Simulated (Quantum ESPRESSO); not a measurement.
# Run report: Rh2H, fields calculation (part 1 of 3)

The run: fields calculation of Rh2H (P4/mmm, 3 atoms in the cell). Method and program: Kohn-Sham DFT of a periodic cell, vdW-DF3-opt1, PseudoDojo 0.5 SR PBE standard, no spin polarisation (Quantum ESPRESSO 7.5).

The structure was made by swapping elements on the sites of another compound; it need not be a known phase.

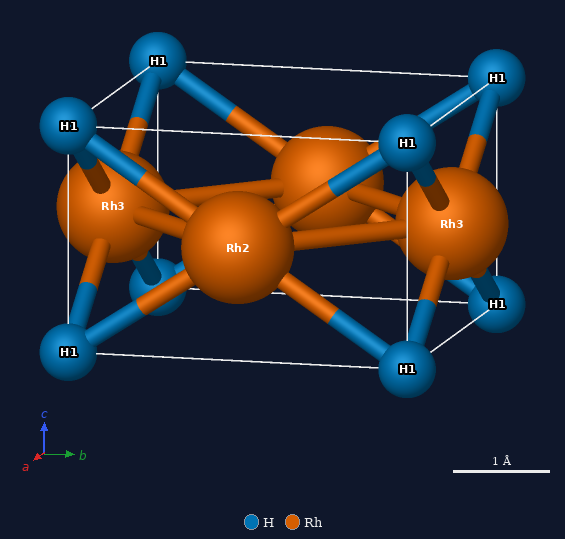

**Figure 1.** The structure as given in the input (ball-and-stick view of the cell of the calculation, seen slightly off an axis; atoms are numbered from 1 in the order of the input). An atom can appear more than once, as a periodic image.

### Input
```
&CONTROL
  calculation = 'scf'
  prefix = 'pwscf'
  outdir = './tmp'
  pseudo_dir = './pseudo'
  tprnfor = .true.
  tstress = .true.
  disk_io = 'low'
/
&SYSTEM
  ibrav = 0
  nat = 3
  ntyp = 2
  ecutwfc = 88
  nbnd = 25
  input_dft = 'vdw-df3-opt1'
  occupations = 'smearing'
  smearing = 'mv'
  degauss = 0.00367493
/
&ELECTRONS
  conv_thr = 6d-10
  electron_maxstep = 120
  mixing_beta = 0.5
/
ATOMIC_SPECIES
H      1.0080 H.upf
Rh   102.9055 Rh.upf
CELL_PARAMETERS angstrom
   3.6495491400    0.0000000000    0.0000000000
   0.0000000000    3.6495491400    0.0000000000
   0.0000000000    0.0000000000    2.4041634200
ATOMIC_POSITIONS crystal
H      0.0000000000    0.0000000000    0.0000000000
Rh     0.0000000000    0.5000000000    0.5000000000
Rh     0.5000000000    0.0000000000    0.5000000000
K_POINTS automatic
7 7 11 0 0 0
```

### File pp_density.in
```
&INPUTPP
  prefix = 'pwscf'
  outdir = './tmp'
  filplot = 'density.dat'
  plot_num = 0
/
&PLOT
  nfile = 1
  filepp(1) = 'density.dat'
  iflag = 3
  output_format = 6
  fileout = 'density.cube'
/
```

### File pp_potential.in
```
&INPUTPP
  prefix = 'pwscf'
  outdir = './tmp'
  filplot = 'potential.dat'
  plot_num = 11
/
&PLOT
  nfile = 1
  filepp(1) = 'potential.dat'
  iflag = 3
  output_format = 6
  fileout = 'potential.cube'
/
```

### File pp_elf.in
```
&INPUTPP
  prefix = 'pwscf'
  outdir = './tmp'
  filplot = 'elf.dat'
  plot_num = 8
/
&PLOT
  nfile = 1
  filepp(1) = 'elf.dat'
  iflag = 3
  output_format = 6
  fileout = 'elf.cube'
/
```

### File pp_potential_ks.in
```
&INPUTPP
  prefix = 'pwscf'
  outdir = './tmp'
  filplot = 'potential_ks.dat'
  plot_num = 1
/
&PLOT
  nfile = 1
  filepp(1) = 'potential_ks.dat'
  iflag = 3
  output_format = 6
  fileout = 'potential_ks.cube'
/
```

Command:
```bash
OMP_NUM_THREADS=1 pw.x -in pw.in > pw.out
OMP_NUM_THREADS=1 pp.x -in pp_density.in > pp_density.out
OMP_NUM_THREADS=1 pp.x -in pp_potential.in > pp_potential.out
OMP_NUM_THREADS=1 pp.x -in pp_elf.in > pp_elf.out
OMP_NUM_THREADS=1 pp.x -in pp_potential_ks.in > pp_potential_ks.out
```

### What the program printed
```
This program is part of the open-source Quantum ESPRESSO suite
     for quantum simulation of materials; please cite
         "P. Giannozzi et al., J. Phys.:Condens. Matter 21 395502 (2009);
         "P. Giannozzi et al., J. Phys.:Condens. Matter 29 465901 (2017);
         "P. Giannozzi et al., J. Chem. Phys. 152 154105 (2020);
          URL
     in publications or presentations arising from this work. More details at

     IMPORTANT: XC functional enforced from input :
     Exchange-correlation= VDW-DF3-OPT1
                           (   1   4  45   0   3   0   0)
     Any further DFT definition will be discarded
     Please, verify this is what you really want

     Message from routine setup:
     using ibrav=0 with symmetry is DISCOURAGED, use correct ibrav instead

     G-vector sticks info
     --------------------
     sticks:   dense  smooth     PW     G-vecs:    dense   smooth      PW
     Sum        1329    1329    401                24107    24107    3911

     Using Slab Decomposition

     bravais-lattice index     =            0
     lattice parameter (alat)  =       6.8966  a.u.
     unit-cell volume          =     216.0922 (a.u.)^3
     number of atoms/cell      =            3
     number of atomic types    =            2
     number of electrons       =        35.00
     number of Kohn-Sham states=           25
     kinetic-energy cutoff     =      88.0000  Ry
     charge density cutoff     =     352.0000  Ry
     scf convergence threshold =      6.0E-10
     mixing beta               =       0.5000
     number of iterations used =            8  plain     mixing
     Exchange-correlation= VDW-DF3-OPT1
                           (   1   4  45   0   3   0   0)

     celldm(1)=   6.896648  celldm(2)=   0.000000  celldm(3)=   0.000000
     celldm(4)=   0.000000  celldm(5)=   0.000000  celldm(6)=   0.000000

     crystal axes: (cart. coord. in units of alat)
               a(1) = (   1.000000   0.000000   0.000000 )
               a(2) = (   0.000000   1.000000   0.000000 )
               a(3) = (   0.000000   0.000000   0.658756 )

     reciprocal axes: (cart. coord. in units 2 pi/alat)
               b(1) = (  1.000000  0.000000  0.000000 )
               b(2) = (  0.000000  1.000000  0.000000 )
               b(3) = (  0.000000  0.000000  1.518012 )

     PseudoPot. # 1 for H  read from file:
     H.upf
     Pseudo is Norm-conserving, Zval =  1.0
     Generated using ONCVPSP code by D. R. Hamann
     Using radial grid of 1166 points,  3 beta functions with:
                l(1) =   0
                l(2) =   0
                l(3) =   1

     PseudoPot. # 2 for Rh read from file:
     Rh.upf
     Pseudo is Norm-conserving + core correction, Zval = 17.0
     Generated using ONCVPSP code by D. R. Hamann
     Using radial grid of 1568 points,  6 beta functions with:
                l(1) =   0
                l(2) =   0
                l(3) =   1
                l(4) =   1
                l(5) =   2
                l(6) =   2

     atomic species   valence    mass     pseudopotential
     H                 1.00     1.00800     H ( 1.00)
     Rh               17.00   102.90550     Rh( 1.00)

     16 Sym. Ops., with inversion, found

   Cartesian axes

     site n.     atom                  positions (alat units)
         1        H      tau(   1) = (   0.0000000   0.0000000   0.0000000  )
         2        Rh     tau(   2) = (   0.0000000   0.5000000   0.3293781  )
         3        Rh     tau(   3) = (   0.5000000   0.0000000   0.3293781  )

     number of k points=    60  Marzari-Vanderbilt smearing, width (Ry)=  0.0037
                       cart. coord. in units 2pi/alat
        k(    1) = (   0.0000000   0.0000000   0.0000000), wk =   0.0037106
        k(    2) = (   0.0000000   0.0000000   0.1380011), wk =   0.0074212
        k(    3) = (   0.0000000   0.0000000   0.2760022), wk =   0.0074212
        k(    4) = (   0.0000000   0.0000000   0.4140033), wk =   0.0074212
        k(    5) = (   0.0000000   0.0000000   0.5520044), wk =   0.0074212
        k(    6) = (   0.0000000   0.0000000   0.6900055), wk =   0.0074212
        k(    7) = (   0.0000000   0.1428571   0.0000000), wk =   0.0148423
        k(    8) = (   0.0000000   0.1428571   0.1380011), wk =   0.0296846
        k(    9) = (   0.0000000   0.1428571   0.2760022), wk =   0.0296846
        k(   10) = (   0.0000000   0.1428571   0.4140033), wk =   0.0296846
        k(   11) = (   0.0000000   0.1428571   0.5520044), wk =   0.0296846
        k(   12) = (   0.0000000   0.1428571   0.6900055), wk =   0.0296846
        k(   13) = (   0.0000000   0.2857143   0.0000000), wk =   0.0148423
        k(   14) = (   0.0000000   0.2857143   0.1380011), wk =   0.0296846
        k(   15) = (   0.0000000   0.2857143   0.2760022), wk =   0.0296846
        k(   16) = (   0.0000000   0.2857143   0.4140033), wk =   0.0296846
        k(   17) = (   0.0000000   0.2857143   0.5520044), wk =   0.0296846
        k(   18) = (   0.0000000   0.2857143   0.6900055), wk =   0.0296846
        k(   19) = (   0.0000000   0.4285714   0.0000000), wk =   0.0148423
        k(   20) = (   0.0000000   0.4285714   0.1380011), wk =   0.0296846
        k(   21) = (   0.0000000   0.4285714   0.2760022), wk =   0.0296846
        k(   22) = (   0.0000000   0.4285714   0.4140033), wk =   0.0296846
        k(   23) = (   0.0000000   0.4285714   0.5520044), wk =   0.0296846
        k(   24) = (   0.0000000   0.4285714   0.6900055), wk =   0.0296846
        k(   25) = (   0.1428571   0.1428571   0.0000000), wk =   0.0148423
        k(   26) = (   0.1428571   0.1428571   0.1380011), wk =   0.0296846
        k(   27) = (   0.1428571   0.1428571   0.2760022), wk =   0.0296846
        k(   28) = (   0.1428571   0.1428571   0.4140033), wk =   0.0296846
        k(   29) = (   0.1428571   0.1428571   0.5520044), wk =   0.0296846
        k(   30) = (   0.1428571   0.1428571   0.6900055), wk =   0.0296846
        k(   31) = (   0.1428571   0.2857143   0.0000000), wk =   0.0296846
        k(   32) = (   0.1428571   0.2857143   0.1380011), wk =   0.0593692
        k(   33) = (   0.1428571   0.2857143   0.2760022), wk =   0.0593692
        k(   34) = (   0.1428571   0.2857143   0.4140033), wk =   0.0593692
        k(   35) = (   0.1428571   0.2857143   0.5520044), wk =   0.0593692
        k(   36) = (   0.1428571   0.2857143   0.6900055), wk =   0.0593692
        k(   37) = (   0.1428571   0.4285714   0.0000000), wk =   0.0296846
        k(   38) = (   0.1428571   0.4285714   0.1380011), wk =   0.0593692
        k(   39) = (   0.1428571   0.4285714   0.2760022), wk =   0.0593692
        k(   40) = (   0.1428571   0.4285714   0.4140033), wk =   0.0593692
        k(   41) = (   0.1428571   0.4285714   0.5520044), wk =   0.0593692
        k(   42) = (   0.1428571   0.4285714   0.6900055), wk =   0.0593692
        k(   43) = (   0.2857143   0.2857143   0.0000000), wk =   0.0148423
        k(   44) = (   0.2857143   0.2857143   0.1380011), wk =   0.0296846
        k(   45) = (   0.2857143   0.2857143   0.2760022), wk =   0.0296846
        k(   46) = (   0.2857143   0.2857143   0.4140033), wk =   0.0296846
        k(   47) = (   0.2857143   0.2857143   0.5520044), wk =   0.0296846
        k(   48) = (   0.2857143   0.2857143   0.6900055), wk =   0.0296846
        k(   49) = (   0.2857143   0.4285714   0.0000000), wk =   0.0296846
        k(   50) = (   0.2857143   0.4285714   0.1380011), wk =   0.0593692
        k(   51) = (   0.2857143   0.4285714   0.2760022), wk =   0.0593692
        k(   52) = (   0.2857143   0.4285714   0.4140033), wk =   0.0593692
        k(   53) = (   0.2857143   0.4285714   0.5520044), wk =   0.0593692
        k(   54) = (   0.2857143   0.4285714   0.6900055), wk =   0.0593692
        k(   55) = (   0.4285714   0.4285714   0.0000000), wk =   0.0148423
        k(   56) = (   0.4285714   0.4285714   0.1380011), wk =   0.0296846
        k(   57) = (   0.4285714   0.4285714   0.2760022), wk =   0.0296846
        k(   58) = (   0.4285714   0.4285714   0.4140033), wk =   0.0296846
        k(   59) = (   0.4285714   0.4285714   0.5520044), wk =   0.0296846
        k(   60) = (   0.4285714   0.4285714   0.6900055), wk =   0.0296846

     Dense  grid:    24107 G-vectors     FFT dimensions: (  45,  45,  27)

     Initial potential from superposition of free atoms

     starting charge      34.9987, renormalised to      35.0000

     %%%%%%%%%%%%%%%%%%%%%%%%%%%%%%%%%%%%%%%%%%%%%%%%%%%%%%%%%%%%%%%%%%%%%%%%
     %                                                                      %
     % You are using vdW-DF, which was implemented by the Thonhauser group. %
     % Please cite the following two papers that made this development      %
     % possible and the two reviews that describe the various versions:     %
     %                                                                      %
     %   T. Thonhauser et al., PRL 115, 136402 (2015).                      %
     %   T. Thonhauser et al., PRB 76, 125112 (2007).                       %
     %   K. Berland et al., Rep. Prog. Phys. 78, 066501 (2015).             %
     %   D.C. Langreth et al., J. Phys.: Condens. Matter 21, 084203 (2009). %
     %                                                                      %
     % If you are calculating stress with vdW-DF, please also cite:         %
     %                                                                      %
     %   R. Sabatini et al., J. Phys.: Condens. Matter 24, 424209 (2012).   %
     %                                                                      %
     %%%%%%%%%%%%%%%%%%%%%%%%%%%%%%%%%%%%%%%%%%%%%%%%%%%%%%%%%%%%%%%%%%%%%%%%

     %%%%%%%%%%%%%%%%%%%%%%%%%%%%%%%%%%%%%%%%%%%%%%%%%%%%%%%%%%%%%%%%%%%%%%%%
     %                                                                      %
     %  vdW-DF NEWS:                                                        %
     %                                                                      %
     %  * vdW-DF3 is now available. DOI: 10.1021/acs.jctc.0c00471           %
     %    use with input_dft = 'vdW-DF3-opt1' or 'vdW-DF3-opt2'             %
     %                                                                      %
     %  * Unscreened and range-separated hybrid vdW-DF-cx functionals       %
     %    DOI: 10.1063/1.4986522 and 10.1088/1361-648X/ac2ad2               %
     %    use with input_dft = 'vdW-DF-cx0'    and 'vdW-DF-ahcx'            %
     %  * Unscreened and range-separated hybrid vdW-DF2-b86r functionals    %
     %    DOI: 10.1063/1.4986522 and DOI: 10.1103/PhysRevX.12.041003        %
     %    use with input_dft = 'vdW-DF2-br0' and 'vdW-DF2-ahbr'             %
     %                                                                      %
     %%%%%%%%%%%%%%%%%%%%%%%%%%%%%%%%%%%%%%%%%%%%%%%%%%%%%%%%%%%%%%%%%%%%%%%%

     Starting wfcs are   21 randomized atomic wfcs +    4 random wfcs

     Self-consistent Calculation

     iteration #  1     ecut=    88.00 Ry     beta= 0.50
     Davidson diagonalization with overlap
     ethr =  1.00E-02,  avg # of iterations =  4.4

     Threshold (ethr) on eigenvalues was too large:
     Diagonalizing with lowered threshold

     Davidson diagonalization with overlap
     ethr =  4.94E-04,  avg # of iterations =  1.1

     total energy              =    -470.12769989 Ry
     estimated scf accuracy    <       0.17676235 Ry

     iteration #  2     ecut=    88.00 Ry     beta= 0.50
     Davidson diagonalization with overlap
     ethr =  5.05E-04,  avg # of iterations =  2.2

     total energy              =    -470.18069834 Ry
     estimated scf accuracy    <       0.03577735 Ry

     iteration #  3     ecut=    88.00 Ry     beta= 0.50
     Davidson diagonalization with overlap
     ethr =  1.02E-04,  avg # of iterations =  2.6

     total energy              =    -470.18686664 Ry
     estimated scf accuracy    <       0.00060452 Ry

     iteration #  4     ecut=    88.00 Ry     beta= 0.50
     Davidson diagonalization with overlap
     ethr =  1.73E-06,  avg # of iterations =  5.2

     total energy              =    -470.18697354 Ry
     estimated scf accuracy    <       0.00008299 Ry

     iteration #  5     ecut=    88.00 Ry     beta= 0.50
     Davidson diagonalization with overlap
     ethr =  2.37E-07,  avg # of iterations =  1.5

     total energy              =    -470.18698090 Ry
     estimated scf accuracy    <       0.00000357 Ry

     iteration #  6     ecut=    88.00 Ry     beta= 0.50
     Davidson diagonalization with overlap
     ethr =  1.02E-08,  avg # of iterations =  2.0

     total energy              =    -470.18698172 Ry
     estimated scf accuracy    <       0.00000071 Ry

     iteration #  7     ecut=    88.00 Ry     beta= 0.50
     Davidson diagonalization with overlap
     ethr =  2.04E-09,  avg # of iterations =  1.3

     total energy              =    -470.18698181 Ry
     estimated scf accuracy    <       0.00000003 Ry

     iteration #  8     ecut=    88.00 Ry     beta= 0.50
     Davidson diagonalization with overlap
     ethr =  7.53E-11,  avg # of iterations =  2.0

     total energy              =    -470.18698182 Ry
     estimated scf accuracy    <          7.0E-09 Ry

     iteration #  9     ecut=    88.00 Ry     beta= 0.50
     Davidson diagonalization with overlap
     ethr =  2.01E-11,  avg # of iterations =  1.0

     total energy              =    -470.18698182 Ry
     estimated scf accuracy    <          1.7E-09 Ry

     iteration # 10     ecut=    88.00 Ry     beta= 0.50
     Davidson diagonalization with overlap
     ethr =  4.86E-12,  avg # of iterations =  2.0

     End of self-consistent calculation

          k = 0.0000 0.0000 0.0000 (  3001 PWs)   bands (ev):

   -59.0860 -58.9566 -27.1591 -27.1591 -26.6180 -26.6180 -26.5167 -26.4225
     9.5456  13.3847  13.7837  14.2114  14.7598  18.8197  18.8197  19.7880
    20.2607  20.2607  21.2882  23.5734  23.5734  26.0839  31.8230  34.1953
    34.1953
```

Timing: the Quantum ESPRESSO run behind this (3 atoms in its input) took 6.3 min on one thread of Intel Xeon Platinum 8375C (Ice Lake). The host was shared with other jobs, which can slow a run.
